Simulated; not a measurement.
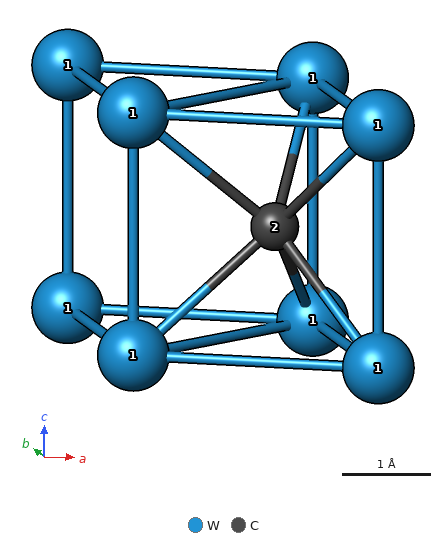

Fig. 1: The structure (ball-and-stick view of the cell of the calculation, seen slightly off an axis; atoms are numbered from 1 in the order of the input). Near neighbours in the crystal (not all of them lie inside the picture): W has 6 C at 2.20 Å and 8 W at 2.84 to 2.91 Å; C has 6 W at 2.20 Å.

WC: phonon calculation (part 1 of 2)

The run: phonon calculation of WC (P-6m2, 2 atoms in the cell). Method and program: DFT, PBEsol, PAW with the program's default frozen-core files, scalar-relativistic; harmonic phonons by finite displacements, no spin polarisation.

The structure derives from an entry of the Crystallography Open Database. It belongs to a series of runs on one base structure; here: volume scaled by 1.015, PAW files. Figures and captions count atoms from 1; the log counts them from 0 in places.

## The input
```yaml
crystal:
  lattice:
    - [2.91330207971, 0.0, 0.0]
    - [-1.45665103985, 2.52299360992, 0.0]
    - [0.0, 0.0, 2.84124962272]
  atoms:
    - { symbol: W, position: [0.0, 0.0, 0.0] }
    - { symbol: C, position: [0.666666666667, 0.333333333333, 0.5] }
kpoints:
  mp_grid: { grid: [16, 16, 14] }
scf:
  occupations: { method: fermi_dirac, width: 0.1 }
hamiltonian:
  xc: pbesol
  pseudopotentials: { kind: paw }
phonons:
  qmesh: [2, 2, 2]
  qpath:
    path:
      - [0.0, 0.0, 0.0]
      - [0.5, 0.0, 0.0]
      - [0.3333333333, 0.3333333333, 0.0]
      - [0.0, 0.0, 0.0]
      - [0.0, 0.0, 0.5]
      - [0.5, 0.0, 0.5]
      - [0.3333333333, 0.3333333333, 0.5]
      - [0.0, 0.0, 0.5]
      - [0.5, 0.0, 0.5]
    npoints: 6
  temperatures: { t_min: 0, t_max: 1000, t_step: 100 }
```

Machine: 1 thread of Intel Xeon (Sapphire Rapids), 32 GiB of memory available, shared host.

Launched with:
```bash
dft run input.yaml --threads 1 --pin off --max-ram 3072MiB --backend cpu --events-out ev --progress --plain --runs-dir out
```

## Output
```
Warning: phonons: the dynamical matrix that this run interpolates holds no multipole term above the dipole-dipole one, and a site of this crystal is no centre of inversion, so its interpolated transverse optical and acoustic branches and sound speeds can stay off near Gamma, and the density of states and the thermodynamics with them. What a run solves at a wave vector of phonons.qpoints, Gamma apart, where the deck admits one, is free of this, and under fd what a larger phonons.supercell samples
Engine: dft, x86_64-unknown-linux-gnu
Pseudopotentials: kind: paw
Pseudopotential: W, paw, valence charge 14, recommended cutoff 420 eV (normal), W.paw
Pseudopotential: C, paw, valence charge 4, recommended cutoff 420 eV (normal), C.paw
Functional definition: PBEsol
  exchange = pbesol_x
  correlation = pbesol_c
Crystal: 8 atoms, lattice volume = 83.535 Å³
Basis set: ecut = 420 eV, 1639 PW (Γ), FFT grids on a1, a1+a2, a3, exchange–correlation on 40×72×80 points (8 copies of the dense FFT grid, shifted against one another)
Bands: 44, of which v1, the nominal top of the filled ones, is band 36 counted from 1 (35 counted from 0)
Symmetry: 16 space group operations
k-points: 164 of 896 (time reversal used)
Non-local potential: W, projectors of the file, l = 0: 3, l = 1: 2, l = 2: 2, l = 3: 1
Non-local potential: C, projectors of the file, l = 0: 2, l = 1: 2, l = 2: 1
PAW form: soft (Blöchl's): semilocal exchange-correlation on the pseudo side does not see the compensation charge
PAW frozen core: W, regenerated for the run's functional, and the local potential with it (the file was generated under x = pbe(κ = 0.804, μ = 0.2195149727645171), c = pbe(β = 0.06672455060314922))
PAW frozen core: C, regenerated for the run's functional, and the local potential with it (the file was generated under x = pbe(κ = 0.804, μ = 0.2195149727645171), c = pbe(β = 0.06672455060314922))
PAW one-centre angular grid: W, 590 points (default); XC on 64 Gauss nodes
PAW one-centre angular grid: C, 110 points (default); XC on 64 Gauss nodes
Initial density: handed on by an earlier stage of this run
Initial wavefunctions: those handed on with the density
Functional: x = pbesol(κ = 0.804, μ = 0.12345679012345678), c = pbesol(β = 0.046)
SCF iter   1: F=—  HF=-42014.916433 eV  |F-HF|=—  |Δ(HF+E_count)|=         —  Δρ=6.34e-8  dr2=1.20e-12  ethr=1.00e-12  ⟨swp⟩=6.6  Hψ=23341  notcnv=0
preconditioner: auto → Kerker (q_TF=auto, 2.662 Å⁻¹)  [metal: Δε(μ)=0.035 eV  Ē_g=8.386 eV  σ=0.100 eV  W_gap=0.09  n_scr=26 (ndim 8)  ℏωp=25.7 eV  f_vac=0.000  D(μ)=1.16/eV (n_scr^D=4)]
SCF iter   2: F=-42014.916433 eV  HF=-42014.916433 eV  |F-HF|=1.46e-11  |Δ(HF+E_count)|=    0.00e0  Δρ=3.54e-8  dr2=4.17e-13  ethr=1.00e-12  ⟨swp⟩=3.0  Hψ=15979  notcnv=0
SCF 1 converged in 2 iterations: F = -42014.916433 eV  dr2 = 4.17e-13
  greatest PAW one-centre occupation: 1.000 electrons in one spin orbital (limit 2), on the W atom at site 6 (counted from 0), in its partial waves of l = 0
Crystal: 2 atoms, lattice volume = 20.884 Å³
Basis set: ecut = 420 eV, 405 PW (Γ), exchange–correlation on 40×40×40 points (8 copies of the dense FFT grid, shifted against one another)
Bands: 13, of which v1, the nominal top of the filled ones, is band 9 counted from 1 (8 counted from 0)
Symmetry: 12 space group operations
k-points: 240 of 3584 (time reversal used)
Initial density: read from a saved state, or passed on in memory by an earlier SCF of this step, an earlier step, the calling program or the single point that the run made first
Initial wavefunctions: pseudopotential atomic-orbital guess
iter 1 solved again at ethr=7.20e-8 eV; its pass at ethr=3.10e-3 eV (dr2=1.30e-5 eV) is discarded
SCF iter   1: F=—  HF=-10503.729116 eV  |F-HF|=—  |Δ(HF+E_count)|=         —  Δρ=8.57e-7  dr2=1.04e-10  ethr=7.20e-8  ⟨swp⟩=3.1  Hψ=24189  notcnv=0
eigensolver tolerance schedule: the retry pair's looser diagonalisation over-reported the residual by 124137.84 of it (diagonalisation noise at an unbounded share of the residual, at the tolerance the schedule requests for it); recorded, not acted on — ethr = c·dr2/N_el stays at c = 1.0e-1
preconditioner: auto → none  [metal: Δε(μ)=0.035 eV  Ē_g=10.041 eV  σ=0.100 eV  W_gap=0.09  n_scr=8 (ndim 8)  ℏωp=25.7 eV  f_vac=0.000  D(μ)=0.29/eV (n_scr^D=0)]
iter 2 did not close the SCF: its close was put off for the readings that it lacked (scf_convergence_deferred on its scf_iter line)
SCF iter   2: F=-10503.729108 eV  HF=-10503.729108 eV  |F-HF|=2.55e-11  |Δ(HF+E_count)|=   7.38e-6  Δρ=5.06e-7  dr2=4.10e-11  ethr=1.00e-12  ⟨swp⟩=4.0  Hψ=8083  notcnv=0
iter 3 did not close the SCF: its close was put off for the readings that it lacked (scf_convergence_deferred on its scf_iter line)
SCF iter   3: F=-10503.729108 eV  HF=-10503.729108 eV  |F-HF|=7.28e-12  |Δ(HF+E_count)|=  1.09e-11  Δρ=3.12e-7  dr2=1.47e-11  ethr=1.00e-12  ⟨swp⟩=1.0  Hψ=3120  notcnv=0
iter 4 did not close the SCF: its close was put off for the readings that it lacked (scf_convergence_deferred on its scf_iter line)
SCF iter   4: F=-10503.729108 eV  HF=-10503.729108 eV  |F-HF|=7.28e-12  |Δ(HF+E_count)|=  1.82e-12  Δρ=1.47e-7  dr2=2.96e-12  ethr=1.00e-12  ⟨swp⟩=1.0  Hψ=3120  notcnv=0
iter 5 did not close the SCF: its close was put off for the readings that it lacked (scf_convergence_deferred on its scf_iter line)
SCF iter   5: F=-10503.729108 eV  HF=-10503.729108 eV  |F-HF|=0.00e0  |Δ(HF+E_count)|=    0.00e0  Δρ=1.44e-8  dr2=4.76e-14  ethr=1.00e-12  ⟨swp⟩=1.0  Hψ=3120  notcnv=0
SCF iter   6: F=-10503.729108 eV  HF=-10503.729108 eV  |F-HF|=5.46e-12  |Δ(HF+E_count)|=  3.64e-12  Δρ=8.24e-8  dr2=9.63e-13  ethr=1.00e-12  ⟨swp⟩=1.0  Hψ=7200  notcnv=0
SCF 2 converged in 6 iterations: F = -10503.729108 eV  dr2 = 9.63e-13
  greatest PAW one-centre occupation: 1.000 electrons in one spin orbital (limit 2), on the W atom at site 0 (counted from 0), in its partial waves of l = 0
phonons: the bands overlap, so this run is a metal and interpolates without the dipole-dipole term. If the crystal is really an insulator or semiconductor, its LO-TO splitting is missing
Symmetry: 2 space group operations
k-points: 264 of 896 (time reversal used)
iter 1 solved again at ethr=2.38e-8 eV; its pass at ethr=3.10e-3 eV (dr2=1.72e-5 eV) is discarded
SCF iter   1: F=—  HF=-42014.916443 eV  |F-HF|=—  |Δ(HF+E_count)|=         —  Δρ=1.63e-4  dr2=1.06e-5  ethr=2.38e-8  ⟨swp⟩=3.0  Hψ=54068  notcnv=0  defer=203
preconditioner: auto → Kerker (q_TF=auto, 2.662 Å⁻¹)  [metal: Δε(μ)=0.032 eV  Ē_g=8.386 eV  σ=0.100 eV  W_gap=0.08  n_scr=26 (ndim 8)  ℏωp=25.7 eV  f_vac=0.000  D(μ)=1.16/eV (n_scr^D=4)]
SCF iter   2: F=—  HF=-42014.916365 eV  |F-HF|=—  |Δ(HF+E_count)|=   7.83e-5  Δρ=9.46e-5  dr2=3.78e-6  ethr=1.47e-8  ⟨swp⟩=1.0  Hψ=11349  notcnv=0  defer=203
SCF iter   3: F=—  HF=-42014.916364 eV  |F-HF|=—  |Δ(HF+E_count)|=   1.34e-6  Δρ=7.04e-6  dr2=1.97e-8  ethr=5.25e-9  ⟨swp⟩=2.0  Hψ=16091  notcnv=0  defer=203
SCF iter   4: F=—  HF=-42014.916364 eV  |F-HF|=—  |Δ(HF+E_count)|=   3.50e-9  Δρ=1.09e-6  dr2=9.41e-10  ethr=2.74e-11  ⟨swp⟩=2.0  Hψ=19392  notcnv=0  defer=203
SCF iter   5: F=—  HF=-42014.916364 eV  |F-HF|=—  |Δ(HF+E_count)|=  8.00e-11  Δρ=3.41e-7  dr2=1.03e-10  ethr=1.31e-12  ⟨swp⟩=2.0  Hψ=16830  notcnv=0  defer=203
SCF iter   6: F=-42014.916364 eV  HF=-42014.916364 eV  |F-HF|=1.46e-11  |Δ(HF+E_count)|=  2.91e-11  Δρ=8.79e-8  dr2=5.00e-12  ethr=1.00e-12  ⟨swp⟩=5.0  Hψ=54255  notcnv=0
SCF 3 converged in 6 iterations: F = -42014.916364 eV  dr2 = 5.00e-12
k-points: 257 of 896 (time reversal used)
iter 1 solved again at ethr=6.59e-8 eV; its pass at ethr=3.10e-3 eV (dr2=4.75e-5 eV) is discarded
SCF iter   1: F=—  HF=-42014.916418 eV  |F-HF|=—  |Δ(HF+E_count)|=         —  Δρ=1.98e-4  dr2=4.16e-5  ethr=6.59e-8  ⟨swp⟩=3.1  Hψ=50170  notcnv=0  defer=213
preconditioner: auto → Kerker (q_TF=auto, 2.662 Å⁻¹)  [metal: Δε(μ)=0.033 eV  Ē_g=8.386 eV  σ=0.100 eV  W_gap=0.08  n_scr=26 (ndim 8)  ℏωp=25.7 eV  f_vac=0.000  D(μ)=1.16/eV (n_scr^D=4)]
SCF iter   2: F=—  HF=-42014.916334 eV  |F-HF|=—  |Δ(HF+E_count)|=   8.43e-5  Δρ=9.93e-5  dr2=9.42e-6  ethr=5.78e-8  ⟨swp⟩=2.3  Hψ=14494  notcnv=0  defer=213
SCF iter   3: F=—  HF=-42014.916332 eV  |F-HF|=—  |Δ(HF+E_count)|=   1.57e-6  Δρ=2.32e-5  dr2=7.65e-7  ethr=1.31e-8  ⟨swp⟩=2.0  Hψ=14495  notcnv=0  defer=213
SCF iter   4: F=—  HF=-42014.916333 eV  |F-HF|=—  |Δ(HF+E_count)|=   8.04e-7  Δρ=5.10e-6  dr2=3.69e-8  ethr=1.06e-9  ⟨swp⟩=2.0  Hψ=15476  notcnv=0  defer=213
SCF iter   5: F=—  HF=-42014.916333 eV  |F-HF|=—  |Δ(HF+E_count)|=   7.28e-9  Δρ=1.93e-6  dr2=4.39e-9  ethr=5.12e-11  ⟨swp⟩=2.0  Hψ=15677  notcnv=0  defer=213
SCF iter   6: F=—  HF=-42014.916333 eV  |F-HF|=—  |Δ(HF+E_count)|=  8.44e-10  Δρ=3.78e-7  dr2=2.04e-10  ethr=6.09e-12  ⟨swp⟩=2.0  Hψ=15422  notcnv=0  defer=213
SCF iter   7: F=—  HF=-42014.916333 eV  |F-HF|=—  |Δ(HF+E_count)|=  2.91e-11  Δρ=1.08e-7  dr2=1.30e-11  ethr=1.00e-12  ⟨swp⟩=1.4  Hψ=12265  notcnv=0  defer=213
SCF iter   8: F=-42014.916333 eV  HF=-42014.916333 eV  |F-HF|=0.00e0  |Δ(HF+E_count)|=    0.00e0  Δρ=3.41e-8  dr2=1.45e-12  ethr=1.00e-12  ⟨swp⟩=6.0  Hψ=47971  notcnv=0
SCF 4 converged in 8 iterations: F = -42014.916333 eV  dr2 = 1.45e-12
  greatest PAW one-centre occupation: 1.000 electrons in one spin orbital (limit 2), on the W atom at site 4 (counted from 0), in its partial waves of l = 0
iter 1 solved again at ethr=2.71e-12 eV; its pass at ethr=3.10e-3 eV (dr2=1.95e-9 eV) is discarded
SCF iter   1: F=—  HF=-42014.916410 eV  |F-HF|=—  |Δ(HF+E_count)|=         —  Δρ=1.74e-6  dr2=1.34e-9  ethr=2.71e-12  ⟨swp⟩=3.0  Hψ=54685  notcnv=0  defer=213
SCF iter   2: F=—  HF=-42014.916333 eV  |F-HF|=—  |Δ(HF+E_count)|=   7.72e-5  Δρ=9.68e-7  dr2=3.80e-10  ethr=1.86e-12  ⟨swp⟩=2.0  Hψ=20365  notcnv=0  defer=213
SCF iter   3: F=—  HF=-42014.916333 eV  |F-HF|=—  |Δ(HF+E_count)|=  5.82e-11  Δρ=2.66e-7  dr2=4.39e-11  ethr=1.00e-12  ⟨swp⟩=2.2  Hψ=15602  notcnv=0  defer=213
SCF iter   4: F=-42014.916333 eV  HF=-42014.916333 eV  |F-HF|=1.46e-11  |Δ(HF+E_count)|=  1.46e-11  Δρ=7.00e-8  dr2=3.51e-12  ethr=1.00e-12  ⟨swp⟩=5.0  Hψ=51120  notcnv=0
SCF 5 converged in 4 iterations: F = -42014.916333 eV  dr2 = 3.51e-12
iter 1 solved again at ethr=5.52e-8 eV; its pass at ethr=3.10e-3 eV (dr2=3.97e-5 eV) is discarded
```

The PBEsol phonon run behind this took 5.5 min (wall time) on one thread of Intel Xeon Platinum 8488C (Sapphire Rapids). The machine was shared, so the time is rough. The program was a development build.
